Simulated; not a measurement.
# Surface bands of Pd(110), 11 layers

Which states of Pd(110), 11 layers live at the surface?

Calculated with an electronic-structure code; plane-wave DFT, PBE, built-in PAW, in the first sound run; inputs show where later runs differ.

**Measured values to reproduce.**

“Anisotropic work function of elemental crystals” (2019, arxiv:1902.07811) quotes from earlier work for Pd (clean (110) face, a compiled value): work function (clean (110) face, a compiled value) 5.07 eV.

### 1. The structure

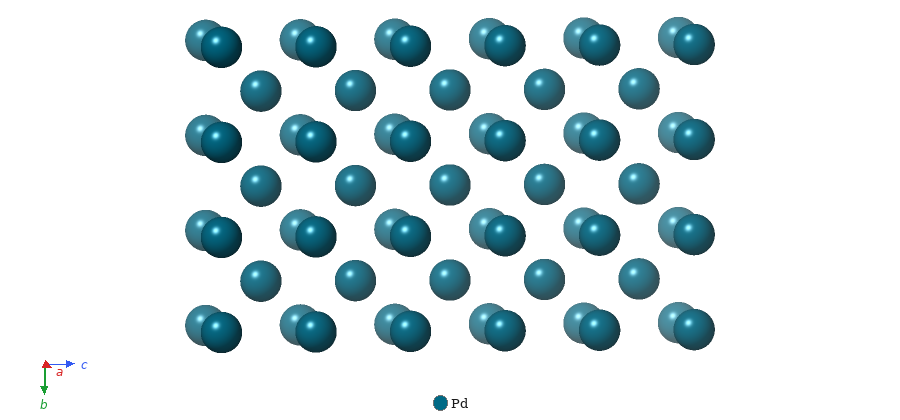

The starting structure, seen from the side, with the c axis across the page (palladium blue). 1×3×1 cells are drawn. Some periodic images of atoms are drawn too.

The cell holds 11 atoms: 11 Pd. Cell: a = 3.890 Å, b = 2.751 Å, c = 31.753 Å, α = 90.0°, β = 90.0°, γ = 90.0°. Vacuum lies along c.

### 2. Relaxing the slab

The structure is relaxed first, because levels and dipoles at a surface follow the positions of the outer atoms.

File input.yaml:

```yaml
crystal:
  lattice:
    - [3.89, 0.0, 0.0]
    - [0.0, 2.7506453788, 0.0]
    - [0.0, 0.0, 31.7532268941]
  atoms:
    - { symbol: Pd, position: [0.0, 0.0, 0.2834357601] }
    - { symbol: Pd, position: [0.5, 0.5, 0.3267486081] }
    - { symbol: Pd, position: [0.0, 0.0, 0.3700614561] }
    - { symbol: Pd, position: [0.5, 0.5, 0.413374304] }
    - { symbol: Pd, position: [0.0, 0.0, 0.456687152] }
    - { symbol: Pd, position: [0.5, 0.5, 0.5] }
    - { symbol: Pd, position: [0.0, 0.0, 0.543312848] }
    - { symbol: Pd, position: [0.5, 0.5, 0.586625696] }
    - { symbol: Pd, position: [0.0, 0.0, 0.6299385439] }
    - { symbol: Pd, position: [0.5, 0.5, 0.6732513919] }
    - { symbol: Pd, position: [0.0, 0.0, 0.7165642399] }
kpoints:
  mp_grid: { grid: [10, 14, 1] }
hamiltonian:
  xc: pbe
scf:
  occupations: { method: fermi_dirac, width: 0.1 }
  convergence: { dr2_threshold: 1.0e-08 }
efield:
  axis: 3
  dipole_correction: true
  ramp_position: 0.97
  ramp_width: 0.06
relax:
  f_tol: 0.01
  max_steps: 60
  constraints: [{ sites: [3, 4, 5, 6, 7] }]
output:
  write_potential: true
  write_density: true
  volumetric_format: npy
```

Started as:

```
> dft run input.yaml --threads 4 --pin off --max-ram 12288MiB --backend cpu --events-out ev --progress --plain --runs-dir out
```

Numbers of over 12 decimals in the logs are rounded to 6 here.

The log of the run:

```text
Engine: dft, aarch64-unknown-linux-gnu
Pseudopotentials: kind: paw
Pseudopotential: Pd, paw, valence charge 18, recommended cutoff 420 eV (normal), Pd.paw
Functional definition: PBE
  parameter kappa = 0.804
  parameter beta = 0.066725
  exchange = pbe_x(kappa = kappa, mu = beta*pi^2/3)
  correlation = pbe_c(beta = beta)
Crystal: 11 atoms, lattice volume = 339.760 Å³
Basis set: ecut = 420 eV, 6659 PW (Γ), exchange–correlation on 54×40×432 points (8 copies of the dense FFT grid, shifted against one another)
Bands: 119, of which v1, the nominal top of the filled ones, is band 99 counted from 1 (98 counted from 0)
Symmetry: 4 space group operations
k-points: 48 of 140
Non-local potential: Pd, projectors of the file, l = 0: 2, l = 1: 2, l = 2: 2, l = 3: 1
PAW form: soft (Blöchl's): semilocal exchange-correlation on the pseudo side does not see the compensation charge
PAW one-centre angular grid: Pd, 590 points (default); XC on 64 Gauss nodes
Initial density: superposition of atomic densities (neutral atoms: chi_scale 0, normalization atom), corrected by the library's trained network
Initial wavefunctions: pseudopotential atomic-orbital guess
Functional: x = pbe(κ = 0.804, μ = 0.219515), c = pbe(β = 0.066725)
SCF iter   1: F=—  HF=-76699.534926 eV  |F-HF|=—  |Δ(HF+E_count)|=         —  Δρ=1.46e-2  dr2=1.17e1  ethr=1.77e-3  p=0.000 e·Å  D=2.39e-13 V/Å  ΔV_dip=-0.00 eV  dr2_dipole=1.10e-6  V_vac-E_F(+/−)=4.45/4.45 eV  ⟨swp⟩=6.9  Hψ=22066  notcnv=0  defer=148
efield: sawtooth ramp at fractional position 0.9700 (set: `efield.ramp_position`, or a place that a band, a saddle search or an elastic batch's reference lends), width 0.0600; the density the first Hamiltonian is built on has a dipole p = 0.000 e·Å; the dipole correction subtracts the counter field D = 2.39e-13 V/Å, which shifts the + side's vacuum level by -0.00 eV against the − side's; the planar-averaged density in the ramp window peaks in size at 1.8e-6 e/Å³
preconditioner: auto → LDOS  [metal: Δε(μ)=0.005 eV  Ē_g=7.229 eV  σ=0.100 eV  W_gap=0.01  n_scr=84 (ndim 8)  ℏωp=21.1 eV  f_vac=0.488  D(μ)=22.86/eV (n_scr^D=260)  β→1.0]
SCF iter   2: F=—  HF=-76699.442244 eV  |F-HF|=—  |Δ(HF+E_count)|=   9.27e-2  Δρ=4.67e-3  dr2=2.90e-1  ethr=1.77e-3  p=0.000 e·Å  D=1.21e-5 V/Å  ΔV_dip=-0.00 eV  dr2_dipole=1.39e-6  V_vac-E_F(+/−)=4.72/4.72 eV  ⟨swp⟩=2.3  Hψ=6870  notcnv=0  defer=276
SCF iter   3: F=—  HF=-76699.452366 eV  |F-HF|=—  |Δ(HF+E_count)|=   1.01e-2  Δρ=2.78e-3  dr2=6.99e-2  ethr=1.46e-4  p=-0.000 e·Å  D=-1.25e-6 V/Å  ΔV_dip=0.00 eV  dr2_dipole=6.52e-10  V_vac-E_F(+/−)=4.71/4.71 eV  ⟨swp⟩=2.1  Hψ=8424  notcnv=0  defer=297
SCF iter   4: F=—  HF=-76699.443100 eV  |F-HF|=—  |Δ(HF+E_count)|=   9.27e-3  Δρ=8.83e-4  dr2=3.91e-3  ethr=3.53e-5  p=0.000 e·Å  D=2.01e-6 V/Å  ΔV_dip=-0.00 eV  dr2_dipole=2.64e-9  V_vac-E_F(+/−)=4.75/4.75 eV  ⟨swp⟩=2.0  Hψ=8200  notcnv=0  defer=297
SCF iter   5: F=—  HF=-76699.443119 eV  |F-HF|=—  |Δ(HF+E_count)|=   1.96e-5  Δρ=3.54e-4  dr2=1.31e-3  ethr=1.97e-6  p=0.000 e·Å  D=9.90e-7 V/Å  ΔV_dip=-0.00 eV  dr2_dipole=9.42e-10  V_vac-E_F(+/−)=4.76/4.76 eV  ⟨swp⟩=2.6  Hψ=8456  notcnv=0  defer=297
SCF iter   6: F=—  HF=-76699.443089 eV  |F-HF|=—  |Δ(HF+E_count)|=   3.09e-5  Δρ=2.10e-4  dr2=3.47e-4  ethr=6.59e-7  p=-0.000 e·Å  D=-7.50e-9 V/Å  ΔV_dip=0.00 eV  dr2_dipole=1.04e-9  V_vac-E_F(+/−)=4.76/4.76 eV  ⟨swp⟩=1.5  Hψ=5500  notcnv=0  defer=297
SCF iter   7: F=—  HF=-76699.443090 eV  |F-HF|=—  |Δ(HF+E_count)|=   9.86e-7  Δρ=6.86e-5  dr2=3.92e-5  ethr=1.75e-7  p=-0.000 e·Å  D=-1.31e-7 V/Å  ΔV_dip=0.00 eV  dr2_dipole=5.11e-11  V_vac-E_F(+/−)=4.77/4.77 eV  ⟨swp⟩=1.8  Hψ=7168  notcnv=0  defer=297
SCF iter   8: F=—  HF=-76699.443143 eV  |F-HF|=—  |Δ(HF+E_count)|=   5.38e-5  Δρ=3.18e-5  dr2=9.51e-6  ethr=1.98e-8  p=-0.000 e·Å  D=-7.47e-8 V/Å  ΔV_dip=0.00 eV  dr2_dipole=8.18e-11  V_vac-E_F(+/−)=4.77/4.77 eV  ⟨swp⟩=1.9  Hψ=6608  notcnv=0  defer=297
SCF iter   9: F=—  HF=-76699.443471 eV  |F-HF|=—  |Δ(HF+E_count)|=   3.28e-4  Δρ=1.76e-5  dr2=1.73e-6  ethr=4.80e-9  p=-0.000 e·Å  D=-6.70e-8 V/Å  ΔV_dip=0.00 eV  dr2_dipole=2.13e-11  V_vac-E_F(+/−)=4.77/4.77 eV  ⟨swp⟩=2.0  Hψ=8168  notcnv=0  defer=287
SCF iter  10: F=—  HF=-76699.443470 eV  |F-HF|=—  |Δ(HF+E_count)|=   5.31e-7  Δρ=7.97e-6  dr2=3.28e-7  ethr=8.74e-10  p=-0.000 e·Å  D=-3.22e-9 V/Å  ΔV_dip=0.00 eV  dr2_dipole=2.12e-12  V_vac-E_F(+/−)=4.77/4.77 eV  ⟨swp⟩=1.9  Hψ=7218  notcnv=0  defer=287
SCF iter  11: F=—  HF=-76699.443471 eV  |F-HF|=—  |Δ(HF+E_count)|=   3.49e-7  Δρ=2.24e-6  dr2=5.69e-8  ethr=1.66e-10  p=0.000 e·Å  D=8.58e-9 V/Å  ΔV_dip=-0.00 eV  dr2_dipole=1.09e-13  V_vac-E_F(+/−)=4.77/4.77 eV  ⟨swp⟩=2.2  Hψ=7830  notcnv=0  defer=287
SCF iter  12: F=-76699.443471 eV  HF=-76699.443471 eV  |F-HF|=4.22e-10  |Δ(HF+E_count)|=   1.82e-7  Δρ=1.07e-6  dr2=5.80e-9  ethr=5.05e-12  p=0.000 e·Å  D=4.49e-9 V/Å  ΔV_dip=-0.00 eV  dr2_dipole=6.89e-13  V_vac-E_F(+/−)=4.77/4.77 eV  ⟨swp⟩=9.1  Hψ=36124  notcnv=0
SCF 1 converged in 12 iterations: F = -76699.443471 eV  dr2 = 5.80e-9
  greatest PAW one-centre occupation: 0.999 electrons in one spin orbital (limit 2), on the Pd atom at site 0 (counted from 0), in its partial waves of l = 0
relax step   1: F+E_penalty+E_count = -76699.44347099 eV  Δ(F+E_penalty+E_count) = +0.000e0 eV  max|allowed force component| = 5.775e-1 eV/Å  Δτ_max = 0.0000 Å  (12 SCF iters, accepted)
Initial density: handed on by an earlier stage of this run
Initial wavefunctions: those handed on with the density
iter 1 solved again at ethr=3.24e-4 eV; its pass at ethr=3.10e-3 eV (dr2=6.41e-1 eV) is discarded
SCF iter   1: F=—  HF=-76699.603531 eV  |F-HF|=—  |Δ(HF+E_count)|=         —  Δρ=1.14e-2  dr2=6.22e-1  ethr=3.24e-4  p=0.000 e·Å  D=4.49e-9 V/Å  ΔV_dip=-0.00 eV  dr2_dipole=1.04e-11  V_vac-E_F(+/−)=4.78/4.78 eV  ⟨swp⟩=1.6  Hψ=20861  notcnv=0  defer=320
efield: sawtooth ramp at fractional position 0.9700 (set: `efield.ramp_position`, or a place that a band, a saddle search or an elastic batch's reference lends), width 0.0600; the density the first Hamiltonian is built on has a dipole p = 0.000 e·Å; the dipole correction subtracts the counter field D = 4.49e-9 V/Å, which shifts the + side's vacuum level by -0.00 eV against the − side's; the planar-averaged density in the ramp window peaks in size at 3.5e-6 e/Å³
preconditioner: auto → LDOS  [metal: Δε(μ)=0.004 eV  Ē_g=7.290 eV  σ=0.100 eV  W_gap=0.01  n_scr=84 (ndim 8)  ℏωp=21.1 eV  f_vac=0.483  D(μ)=23.38/eV (n_scr^D=264)  β→1.0]
[...]
SCF iter   1: F=—  HF=-76699.515687 eV  |F-HF|=—  |Δ(HF+E_count)|=         —  Δρ=2.47e-3  dr2=2.56e-2  ethr=1.37e-4  p=0.000 e·Å  D=3.49e-9 V/Å  ΔV_dip=-0.00 eV  dr2_dipole=3.41e-11  V_vac-E_F(+/−)=4.79/4.79 eV  ⟨swp⟩=3.4  Hψ=10900  notcnv=0  defer=340
efield: sawtooth ramp at fractional position 0.9700 (set: `efield.ramp_position`, or a place that a band, a saddle search or an elastic batch's reference lends), width 0.0600; the density the first Hamiltonian is built on has a dipole p = 0.000 e·Å; the dipole correction subtracts the counter field D = 3.49e-9 V/Å, which shifts the + side's vacuum level by -0.00 eV against the − side's; the planar-averaged density in the ramp window peaks in size at 4.3e-6 e/Å³
preconditioner: auto → LDOS  [metal: Δε(μ)=0.004 eV  Ē_g=7.320 eV  σ=0.100 eV  W_gap=0.01  n_scr=84 (ndim 8)  ℏωp=21.1 eV  f_vac=0.484  D(μ)=23.51/eV (n_scr^D=264)  β→1.0]
SCF iter   2: F=—  HF=-76699.515063 eV  |F-HF|=—  |Δ(HF+E_count)|=   6.23e-4  Δρ=1.67e-3  dr2=2.35e-2  ethr=1.29e-5  p=0.000 e·Å  D=5.18e-8 V/Å  ΔV_dip=-0.00 eV  dr2_dipole=7.40e-13  V_vac-E_F(+/−)=4.82/4.82 eV  ⟨swp⟩=2.9  Hψ=10916  notcnv=0  defer=329
SCF iter   3: F=—  HF=-76699.511066 eV  |F-HF|=—  |Δ(HF+E_count)|=   4.00e-3  Δρ=4.44e-4  dr2=1.41e-3  ethr=1.19e-5  p=0.000 e·Å  D=1.07e-9 V/Å  ΔV_dip=-0.00 eV  dr2_dipole=1.32e-13  V_vac-E_F(+/−)=4.80/4.80 eV  ⟨swp⟩=2.0  Hψ=8246  notcnv=0  defer=329
SCF iter   4: F=—  HF=-76699.510906 eV  |F-HF|=—  |Δ(HF+E_count)|=   1.59e-4  Δρ=2.01e-4  dr2=1.94e-4  ethr=7.13e-7  p=-0.000 e·Å  D=-5.13e-9 V/Å  ΔV_dip=0.00 eV  dr2_dipole=1.92e-13  V_vac-E_F(+/−)=4.80/4.80 eV  ⟨swp⟩=2.9  Hψ=9382  notcnv=0  defer=329
SCF iter   5: F=—  HF=-76699.510878 eV  |F-HF|=—  |Δ(HF+E_count)|=   2.81e-5  Δρ=8.40e-5  dr2=4.92e-5  ethr=9.78e-8  p=-0.000 e·Å  D=-3.33e-9 V/Å  ΔV_dip=0.00 eV  dr2_dipole=7.34e-14  V_vac-E_F(+/−)=4.80/4.80 eV  ⟨swp⟩=2.1  Hψ=7922  notcnv=0  defer=329
SCF iter   6: F=—  HF=-76699.510970 eV  |F-HF|=—  |Δ(HF+E_count)|=   9.19e-5  Δρ=5.16e-5  dr2=1.71e-5  ethr=2.48e-8  p=-0.000 e·Å  D=-2.78e-9 V/Å  ΔV_dip=0.00 eV  dr2_dipole=7.57e-12  V_vac-E_F(+/−)=4.80/4.80 eV  ⟨swp⟩=1.4  Hψ=5548  notcnv=0  defer=329
SCF iter   7: F=—  HF=-76699.511299 eV  |F-HF|=—  |Δ(HF+E_count)|=   3.29e-4  Δρ=1.81e-5  dr2=2.29e-6  ethr=8.63e-9  p=-0.000 e·Å  D=-5.60e-9 V/Å  ΔV_dip=0.00 eV  dr2_dipole=8.52e-12  V_vac-E_F(+/−)=4.80/4.80 eV  ⟨swp⟩=1.8  Hψ=7064  notcnv=0  defer=329
SCF iter   8: F=—  HF=-76699.511299 eV  |F-HF|=—  |Δ(HF+E_count)|=   7.09e-8  Δρ=5.20e-6  dr2=1.60e-7  ethr=1.16e-9  p=0.000 e·Å  D=7.00e-10 V/Å  ΔV_dip=-0.00 eV  dr2_dipole=2.00e-12  V_vac-E_F(+/−)=4.80/4.80 eV  ⟨swp⟩=1.9  Hψ=6977  notcnv=0  defer=329
SCF iter   9: F=—  HF=-76699.511299 eV  |F-HF|=—  |Δ(HF+E_count)|=   2.29e-7  Δρ=1.93e-6  dr2=4.80e-8  ethr=8.10e-11  p=0.000 e·Å  D=1.41e-9 V/Å  ΔV_dip=-0.00 eV  dr2_dipole=1.89e-12  V_vac-E_F(+/−)=4.80/4.80 eV  ⟨swp⟩=2.1  Hψ=7981  notcnv=0  defer=329
SCF iter  10: F=—  HF=-76699.511299 eV  |F-HF|=—  |Δ(HF+E_count)|=   3.69e-8  Δρ=9.99e-7  dr2=1.22e-8  ethr=2.43e-11  p=0.000 e·Å  D=2.10e-9 V/Å  ΔV_dip=-0.00 eV  dr2_dipole=2.78e-13  V_vac-E_F(+/−)=4.80/4.80 eV  ⟨swp⟩=1.6  Hψ=6067  notcnv=0  defer=329
SCF iter  11: F=-76699.511299 eV  HF=-76699.511299 eV  |F-HF|=5.94e-9  |Δ(HF+E_count)|=   2.12e-9  Δρ=4.59e-7  dr2=1.45e-9  ethr=5.05e-12  p=-0.000 e·Å  D=-1.70e-10 V/Å  ΔV_dip=0.00 eV  dr2_dipole=5.04e-13  V_vac-E_F(+/−)=4.80/4.80 eV  ⟨swp⟩=8.2  Hψ=33170  notcnv=0
SCF 3 converged in 11 iterations: F = -76699.511299 eV  dr2 = 1.45e-9
  greatest PAW one-centre occupation: 0.999 electrons in one spin orbital (limit 2), on the Pd atom at site 10 (counted from 0), in its partial waves of l = 0
relax step   3: F+E_penalty+E_count = -76699.51129898 eV  Δ(F+E_penalty+E_count) = -2.733e-3 eV  max|allowed force component| = 8.647e-3 eV/Å  Δτ_max = 0.0271 Å  (11 SCF iters, accepted)
NSCF: frozen V_eff on 48 k-points
the band table was solved once a step of the walk had ended and its energy, with any forces and stress, was formed, with the checks that follow a solve (29396 applications of the Hamiltonian). They found nothing against the state; the energy, forces and stress were not computed again (output.eigenvalues in the input reference)
WARN: The output density's exchange-correlation potential varies sharply where the density is thin. Do not read a vacuum level from v_tot or v_xc, or from such a field of the output density. On a cell that repeats whose density bears no net charge and no dipole along the vacuum's axis use v_es (v_loc + v_h of the components); under efield.dipole_correction with no amplitude use v_es + v_field, which holds any externa [...]
SCF converged after 11 iterations
Free energy (F): -76699.511299 eV
Harris-Foulkes:  -76699.511299 eV  (|F-HF|=5.94e-9)
Internal energy: -76698.770907 eV  (E = F + TS)
E sigma→0 (E₀):  -76699.141103 eV
Entropy (-TS):   -0.740392 eV (-67.308 meV/atom)
Fermi energy:    6.954119 eV
Dipole field:    D = 0.000001 V/Å  (p = 0.000001 e·Å, saw-weighted, corrected)
Work function:   Φ+ = 4.7970 eV   Φ− = 4.7970 eV
Levels:          The Fermi level and band energies are counted from a zero that moves with the ramp; work functions are not
--- Per-component energies (eV) ---
  E_band       = -4017.516997
  E_kinetic    = 5649.802943
  E_local      = -490572.168798  (includes V_loc(G=0)·N_el)
  E_nonlocal   = 2391.671341
  E_hartree    = 242231.515879
  E_xc         = -1852.233112
  E_vxc        = -2323.300238  (∫ρ·V_xc dr)
  E_paw        = -41254.429378  (= ΣΔE_a)
  E_vpaw       = -3626.549624  (= ΣTr[D̂ρ^β])
  E_aug_tail   = 0.002465  (compensation charges beyond the density's cutoff)
  E_efield     = 0.000000  (sawtooth field / dipole correction)
  E_vefield    = 0.000000  (∫n·V_field dr)
  E_ewald      = 206707.067753
  E_smearing   = -0.740392  (= −TS)
  E_closure    = 0.000000  (closes the sum)
  Σ components = -76699.511299   (vs F -76699.511299, Δ=0.00e0)
--- Forces (eV/Å), atoms counted from 1 ---
  atom   1  Pd    -0.00000000     0.00000000     0.00341423
  atom   2  Pd     0.00000000     0.00000000    -0.00864697
  atom   3  Pd     0.00000000     0.00000000     0.00318360
  atom   4  Pd     0.00000000    -0.00000000    -0.31713687
  atom   5  Pd     0.00000000    -0.00000000    -0.19030969
  atom   6  Pd     0.00000000    -0.00000000     0.00000010
  atom   7  Pd    -0.00000000     0.00000000     0.19030973
  atom   8  Pd    -0.00000000     0.00000000     0.31713674
  atom   9  Pd     0.00000000     0.00000000    -0.00318356
  atom  10  Pd     0.00000000     0.00000000     0.00864714
  atom  11  Pd     0.00000000    -0.00000000    -0.00341438
  max |Σ_I F_I| component: 6.75e-8 eV/Å
--- Band table (eV; the first three rows and the last of 48) ---
  k-point 0: bands = [... 95 lower, 6.4066, 6.6570, 6.6595, 6.8282, 6.9591, 6.9757, 7.0461, 7.1200, ... 16 higher]
  k-point 1: bands = [... 95 lower, 6.4696, 6.5823, 6.7078, 6.7451, 6.8401, 6.9502, 7.0908, 7.0911, ... 16 higher]
  k-point 2: bands = [... 95 lower, 6.4367, 6.5018, 6.5442, 6.6221, 6.7445, 7.0229, 7.1814, 7.1960, ... 16 higher]
  k-point 47: bands = [... 95 lower, 6.9784, 7.0049, 7.1021, 7.1361, 8.5443, 8.6166, 9.7286, 9.8749, ... 16 higher]
--- Relaxed structure (3 steps of the walk, 3 accepted, 0 SCFs on fresh bases) ---
  F+E_penalty+E_count = -76699.51129898 eV   max|allowed force component| = 8.647e-3 eV/Å
  atoms:
    - { symbol: Pd, position: [0, 0, 0.281423] }
    - { symbol: Pd, position: [0.5, 0.500000, 0.322805] }
    - { symbol: Pd, position: [0, 0, 0.368274] }
    - { symbol: Pd, position: [0.5, 0.500000, 0.413374] }
    - { symbol: Pd, position: [0.0, 0.0, 0.456687152] }
    - { symbol: Pd, position: [0.5, 0.500000, 0.5] }
    - { symbol: Pd, position: [0.0, 0.0, 0.543312848] }
    - { symbol: Pd, position: [0.5, 0.500000, 0.586625696] }
    - { symbol: Pd, position: [0, 0, 0.631726] }
    - { symbol: Pd, position: [0.5, 0.500000, 0.677195] }
    - { symbol: Pd, position: [0, 0, 0.718577] }
```

The job ended after 2.8 min (4 threads of Arm Neoverse V2, shared host; peak memory 1.9 GiB; 11 min of CPU time).

The steps of the relaxation:

| step | energy less that of the first step (eV) | largest force component (eV/Å) |
| --- | --- | --- |
| 1 | 0.0000 | 0.5775 |
| 2 | -0.0651 | 0.0612 |
| 3 | -0.0678 | 0.0086 |

The run keeps the 4 symmetry operations that it works with, so distortions that break them were not tested.

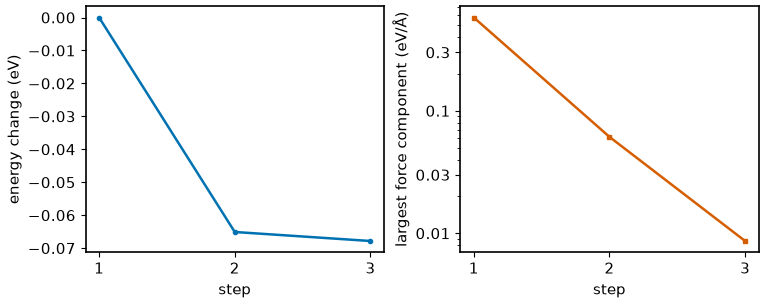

Energy and largest force along the relaxation.

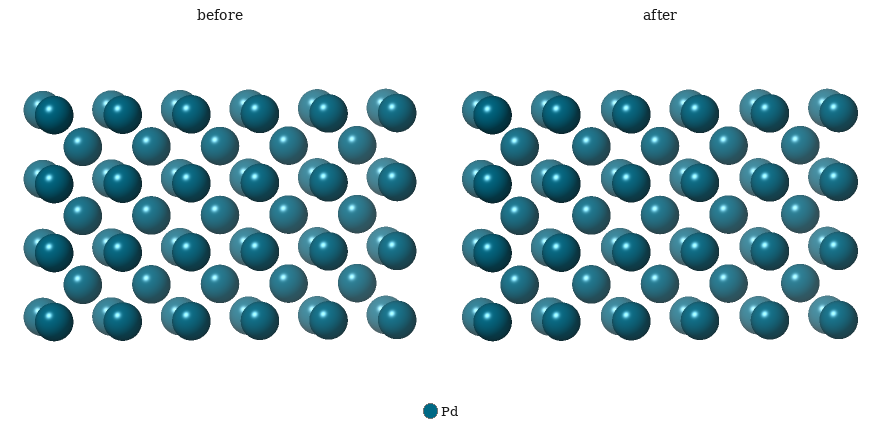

Before and after, at one scale.

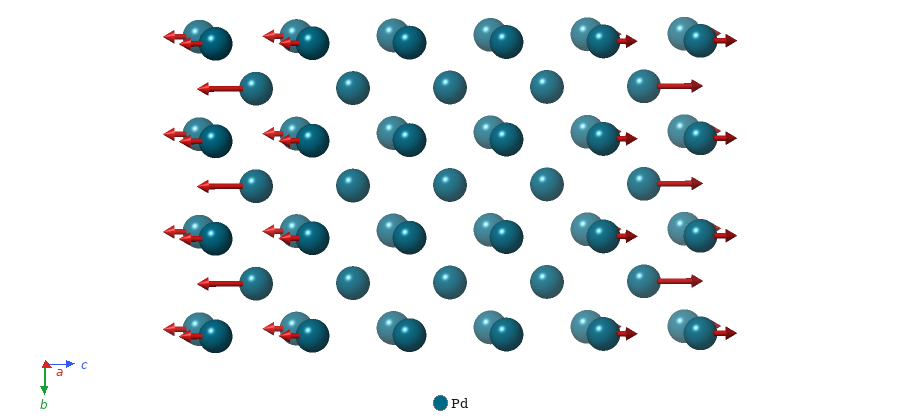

Displacements in the relaxation, exaggerated; the longest in the cell stands for 0.13 Å. 1×3×1 cells are drawn. Some periodic images of atoms are drawn too.

The atoms that moved most (Å):

| atom | dx | dy | dz | length |
| --- | --- | --- | --- | --- |
| Pd2 | 0.000 | 0.000 | -0.125 | 0.125 |
| Pd10 | 0.000 | 0.000 | 0.125 | 0.125 |
| Pd1 | 0.000 | 0.000 | -0.064 | 0.064 |
| Pd11 | 0.000 | 0.000 | 0.064 | 0.064 |
| Pd3 | 0.000 | 0.000 | -0.057 | 0.057 |
| Pd9 | 0.000 | 0.000 | 0.057 | 0.057 |

Final coordinates:

```cif
data_structure
_symmetry_space_group_name_H-M 'P 1'
_symmetry_Int_Tables_number 1
_cell_length_a 3.8900
_cell_length_b 2.7506
_cell_length_c 31.7532
_cell_angle_alpha 90.000
_cell_angle_beta 90.000
_cell_angle_gamma 90.000
_cell_volume 339.76
loop_
_atom_site_label
_atom_site_type_symbol
_atom_site_fract_x
_atom_site_fract_y
_atom_site_fract_z
_atom_site_occupancy
Pd1 Pd 0.00000 0.00000 0.28142 1
Pd2 Pd 0.50000 0.50000 0.32280 1
Pd3 Pd 0.00000 0.00000 0.36827 1
Pd4 Pd 0.50000 0.50000 0.41337 1
Pd5 Pd 0.00000 0.00000 0.45669 1
Pd6 Pd 0.50000 0.50000 0.50000 1
Pd7 Pd 0.00000 0.00000 0.54331 1
Pd8 Pd 0.50000 0.50000 0.58663 1
Pd9 Pd 0.00000 0.00000 0.63173 1
Pd10 Pd 0.50000 0.50000 0.67720 1
Pd11 Pd 0.00000 0.00000 0.71858 1
```

This step gave:

```yaml
energy_at_zero_smearing: -76699.1411 eV
work_function_upper_face: 4.797 eV
```

The relaxation took 3 steps and lowered the energy by 0.068 eV; the largest force on the free atoms ends at 0.0086 eV/Å.

The work function of the upper face is 4.80 eV.

(Part 1 of 3 ends here.)

[Logs are printed without paths, hosts, clocks, repeated set-up lines and the standing remarks that a program may print on its own settings, such as how far it seeks lower states.]

[Hosts, paths, dates, database ids (printed as entryN), source tags and the programs' standing remarks are cut or masked in the printed files.]

[Maps of the electrostatic potential energy from the program leave out the sawtooth potential of an applied field or a dipole correction, so their vacuum need not be flat; planar profiles and work functions include it.]
